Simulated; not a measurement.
# Preparing GaP (F-43m) as a host crystal, part 2 of 2

Before any defect goes in: GaP (F-43m) at rest, and how it screens a charge.

Plane-wave PAW DFT, r2SCAN; relaxation of the host's cell and atoms; PAW set soft_1 (the session's first sound run).

So far, mean electronic dielectric tensor: step 3 (dielectric tensors of the host) 10.7.

### Step 5. Defect free supercell at the zone centre

Level of this step: plane-wave PAW DFT, r2SCAN; single point of the defect-free host, a test of the k-point sampling; PAW set soft_1.

System of this step: GaP (F-43m). The cell holds 54 atoms: 27 Ga and 27 P. Its edges and angles: a = 11.565 Å, b = 11.565 Å, c = 11.565 Å, α = 60.0°, β = 60.0°, γ = 60.0°.

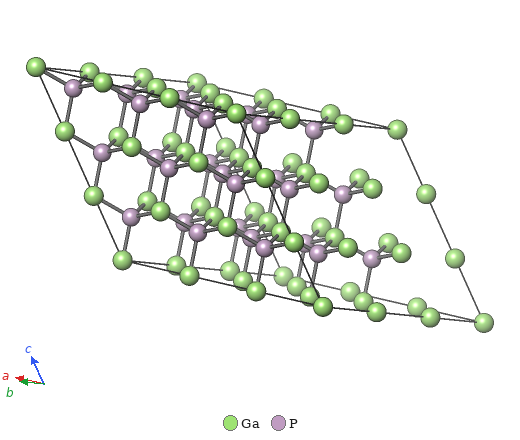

The cell of this step (gallium green, phosphorus pink). Bonds to atoms that aren't drawn are left out. Some periodic images of atoms are drawn too.

Contents of pristine.sampling_gamma/input.yaml:

```yaml
crystal:
  lattice:
    - [0.0, 8.1774375, 8.1774375]
    - [8.1774375, 0.0, 8.1774375]
    - [8.1774375, 8.1774375, 0.0]
  atoms:
    - { symbol: Ga, position: [0.0, 0.0, 0.0] }
    - { symbol: P, position: [0.25, 0.25, 0.25] }
    - { symbol: Ga, position: [0.0, 0.0, 0.3333333333] }
    - { symbol: P, position: [0.25, 0.25, 0.5833333333] }
    - { symbol: Ga, position: [0.0, 0.0, 0.6666666667] }
    - { symbol: P, position: [0.25, 0.25, 0.9166666667] }
    - { symbol: Ga, position: [0.0, 0.3333333333, 0.0] }
    - { symbol: P, position: [0.25, 0.5833333333, 0.25] }
    - { symbol: Ga, position: [0.0, 0.3333333333, 0.3333333333] }
    - { symbol: P, position: [0.25, 0.5833333333, 0.5833333333] }
    - { symbol: Ga, position: [0.0, 0.3333333333, 0.6666666667] }
    - { symbol: P, position: [0.25, 0.5833333333, 0.9166666667] }
    - { symbol: Ga, position: [0.0, 0.6666666667, 0.0] }
    - { symbol: P, position: [0.25, 0.9166666667, 0.25] }
    - { symbol: Ga, position: [0.0, 0.6666666667, 0.3333333333] }
    - { symbol: P, position: [0.25, 0.9166666667, 0.5833333333] }
    - { symbol: Ga, position: [0.0, 0.6666666667, 0.6666666667] }
    - { symbol: P, position: [0.25, 0.9166666667, 0.9166666667] }
    - { symbol: Ga, position: [0.3333333333, 0.0, 0.0] }
    - { symbol: P, position: [0.5833333333, 0.25, 0.25] }
    - { symbol: Ga, position: [0.3333333333, 0.0, 0.3333333333] }
    - { symbol: P, position: [0.5833333333, 0.25, 0.5833333333] }
    - { symbol: Ga, position: [0.3333333333, 0.0, 0.6666666667] }
    - { symbol: P, position: [0.5833333333, 0.25, 0.9166666667] }
    - { symbol: Ga, position: [0.3333333333, 0.3333333333, 0.0] }
    - { symbol: P, position: [0.5833333333, 0.5833333333, 0.25] }
    - { symbol: Ga, position: [0.3333333333, 0.3333333333, 0.3333333333] }
    - { symbol: P, position: [0.5833333333, 0.5833333333, 0.5833333333] }
    - { symbol: Ga, position: [0.3333333333, 0.3333333333, 0.6666666667] }
    - { symbol: P, position: [0.5833333333, 0.5833333333, 0.9166666667] }
    - { symbol: Ga, position: [0.3333333333, 0.6666666667, 0.0] }
    - { symbol: P, position: [0.5833333333, 0.9166666667, 0.25] }
    - { symbol: Ga, position: [0.3333333333, 0.6666666667, 0.3333333333] }
    - { symbol: P, position: [0.5833333333, 0.9166666667, 0.5833333333] }
    - { symbol: Ga, position: [0.3333333333, 0.6666666667, 0.6666666667] }
    - { symbol: P, position: [0.5833333333, 0.9166666667, 0.9166666667] }
    - { symbol: Ga, position: [0.6666666667, 0.0, 0.0] }
    - { symbol: P, position: [0.9166666667, 0.25, 0.25] }
    - { symbol: Ga, position: [0.6666666667, 0.0, 0.3333333333] }
    - { symbol: P, position: [0.9166666667, 0.25, 0.5833333333] }
    - { symbol: Ga, position: [0.6666666667, 0.0, 0.6666666667] }
    - { symbol: P, position: [0.9166666667, 0.25, 0.9166666667] }
    - { symbol: Ga, position: [0.6666666667, 0.3333333333, 0.0] }
    - { symbol: P, position: [0.9166666667, 0.5833333333, 0.25] }
    - { symbol: Ga, position: [0.6666666667, 0.3333333333, 0.3333333333] }
    - { symbol: P, position: [0.9166666667, 0.5833333333, 0.5833333333] }
    - { symbol: Ga, position: [0.6666666667, 0.3333333333, 0.6666666667] }
    - { symbol: P, position: [0.9166666667, 0.5833333333, 0.9166666667] }
    - { symbol: Ga, position: [0.6666666667, 0.6666666667, 0.0] }
    - { symbol: P, position: [0.9166666667, 0.9166666667, 0.25] }
    - { symbol: Ga, position: [0.6666666667, 0.6666666667, 0.3333333333] }
    - { symbol: P, position: [0.9166666667, 0.9166666667, 0.5833333333] }
    - { symbol: Ga, position: [0.6666666667, 0.6666666667, 0.6666666667] }
    - { symbol: P, position: [0.9166666667, 0.9166666667, 0.9166666667] }
basis:
  ecutwfc: 500
  xc_grid: 2
hamiltonian:
  xc: r2scan
  pseudopotentials: { kind: paw, paw: { folder: soft_1 } }
kpoints:
  mp_grid: { grid: [1, 1, 1] }
scf:
  occupations: { method: fermi_dirac, width: 0.01 }
  max_iter: 100
  lower_state_search: "off"
checkpoint:
  write: "../pristine.sampling_gamma.run"
  compress: false
  write_wavefunctions: false
  write_every: 100000
```

Launch:

```bash
$ dft run input.yaml --threads 32 --pin off --max-ram 84787MiB --backend cuda --events-out ev --progress --plain --runs-dir out --max-vram 78GiB
```

Numbers of over 12 decimals in the logs are rounded to 6 here.

What it wrote:

```text
[...]
GPU FFT provider: cuFFT
GPU libraries: cuBLAS 13.8.1, cuFFT 12.4.0, cuSOLVER 12.3.2
[...]
Crystal: 54 atoms, lattice volume = 1093.658 Å³
Basis set: ecut = 500 eV, 27725 PW (Γ), exchange–correlation on 180×180×180 points (8 copies of the dense FFT grid, shifted against one another)
Bands: 297, of which v1, the nominal top of the filled ones, is band 243 counted from 1 (242 counted from 0)
Symmetry: 648 space group operations
[...]
k-points: 1
[...]
GPU buffer pool allocated for 729000 grid points (all kernels)
[...]
SCF iter   1: F=-122846.695817 eV  HF=-122850.954156 eV  |Δ(HF+E_count)|=         —  Δρ=5.49e-2  dr2=2.37e1  dr2_τ=5.97e-1  Hψ=1145
[...]
SCF iter   3: F=-122850.164891 eV  HF=-122850.164910 eV  |Δ(HF+E_count)|=   4.66e-1  Δρ=3.63e-3  dr2=2.19e-1  dr2_τ=3.50e-3  Hψ=370
automatic band count: iteration 3 solves 281 bands in place of 297: the levels show a gap, and the empty bands left out lie too high to hold charge; the band table lists the bands solved (type scf.n_extra_bands for more)
SCF iter   4: F=-122850.183958 eV  HF=-122850.188562 eV  |Δ(HF+E_count)|=   2.37e-2  Δρ=1.80e-3  dr2=1.71e-2  dr2_τ=2.61e-4  Hψ=535
[...]
SCF iter   9: F=-122850.189170 eV  HF=-122850.189170 eV  |Δ(HF+E_count)|=   2.06e-7  Δρ=1.17e-6  dr2=2.51e-8  dr2_τ=2.36e-10  Hψ=753
SCF 1 converged in 9 iterations: F = -122850.189170 eV  dr2 = 2.51e-8
[...]
SCF converged after 9 iterations
Free energy (F): -122850.189170 eV
[...]
Internal energy: -122850.189170 eV  (E = F + TS)
E sigma→0 (E₀):  -122850.189170 eV
Fermi energy:    7.954454 eV
[...]
```

Elapsed: 1.2 s, on 1 × NVIDIA GB200 with 32 threads of Arm Neoverse V2, shared host; peak memory 1.2 GiB; 3 s of CPU time.

### Step 6. Defect free supercell at the quarter point

The supercell is run at one point off the zone centre, to see how far that sampling misses the dense mesh.

pristine.sampling_quarter/input.yaml, as its differences from pristine.sampling_gamma/input.yaml of step 5:

```diff
@@ -67,3 +67,3 @@
 kpoints:
-  mp_grid: { grid: [1, 1, 1] }
+  mp_grid: { grid: [1, 1, 1], shift: [0.25, 0.25, 0.25] }
 scf:
@@ -73,3 +73,3 @@
 checkpoint:
-  write: "../pristine.sampling_gamma.run"
+  write: "../pristine.sampling_quarter.run"
   compress: false
```

What it wrote:

```text
[...]
GPU FFT provider: cuFFT
GPU libraries: cuBLAS 13.8.1, cuFFT 12.4.0, cuSOLVER 12.3.2
[...]
Crystal: 54 atoms, lattice volume = 1093.658 Å³
Basis set: ecut = 500 eV, 27725 PW (Γ), exchange–correlation on 180×180×180 points (8 copies of the dense FFT grid, shifted against one another)
Bands: 297, of which v1, the nominal top of the filled ones, is band 243 counted from 1 (242 counted from 0)
Symmetry: 162 space group operations
k-points: 1
[...]
GPU buffer pool allocated for 729000 grid points (all kernels)
[...]
SCF iter   1: F=-122854.427003 eV  HF=-122857.483198 eV  |Δ(HF+E_count)|=         —  Δρ=5.22e-2  dr2=2.05e1  dr2_τ=5.16e-1  Hψ=1156
[...]
SCF iter   9: F=-122857.216440 eV  HF=-122857.216440 eV  |Δ(HF+E_count)|=   1.77e-7  Δρ=8.58e-7  dr2=1.29e-8  dr2_τ=1.05e-10  Hψ=910
SCF 1 converged in 9 iterations: F = -122857.216440 eV  dr2 = 1.29e-8
[...]
SCF converged after 9 iterations
Free energy (F): -122857.216440 eV
[...]
Internal energy: -122857.216440 eV  (E = F + TS)
E sigma→0 (E₀):  -122857.216440 eV
Fermi energy:    7.909686 eV
[...]
```

Elapsed: 1.4 s, on 1 × NVIDIA GB200 with 32 threads; peak memory 1.4 GiB; 3.3 s of CPU time.

### Step 7. Outcome

| Quantity | Value |
| --- | --- |
| primitive cell vectors, lengths | 3.855, 3.855, 3.855 Å |
| electronic dielectric constant | 10.68 |
| static dielectric constant | 12.72 |
| gap on the k-mesh of the response run (PBEsol) | 1.52 eV |
| energy an atom at the zone centre alone less that on the dense mesh | 0.242 eV |
| energy an atom at one point at (¼, ¼, ¼) less that on the dense mesh | 0.112 eV |

**Reading.** The k-mesh can miss the band edges, so this gap is an upper bound at this level. All at zero temperature.

[Logs are printed without paths, hosts, clocks, repeated set-up lines and the standing remarks that a program may print on its own settings, such as how far it seeks lower states.]

[Hosts, paths, dates, database ids (printed as entryN), source tags and the programs' standing remarks are cut or masked in the printed files.]

[Runs of the host that timed out are not shown.]

[For some hosts the program warned that the k-mesh of the response run may be too coarse for force constants and the static dielectric constant; such warnings are not always shown.]

[The program warned that the k-mesh of a response run behind this text may be too coarse: force constants, and the static dielectric constant and all else formed from them, are not shown converged.]
